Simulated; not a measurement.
# Ba₂N: crystal structure

Ba₂N in the trigonal space group R3̄m, a = 4.012 Å and c = 22.971 Å. Cell and atoms were relaxed with r²SCAN.

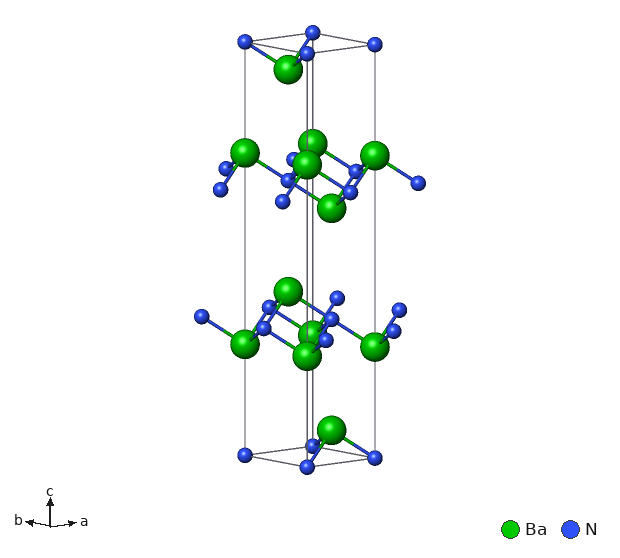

The frame is the conventional cell. Atoms beyond the cell are drawn where they complete the neighbours of those inside.

Each Ba has three N neighbours, 2.75 Å away. Each N is bound to six Ba. The bonds drawn link the atoms into layers; none run from one layer to the next.

With 3 formula units in a cell of 320.2 Å³ the density is 4.49 g/cm³. Whether Ba₂N takes this structure at room conditions isn't tested here.

Cost of the run (cell relaxation, r2SCAN, Ba2N, 3 atoms, k-mesh 11×11×11, cutoff 500 eV): 4.7 min of wall time on 1 thread of Arm Neoverse V2, shared host.
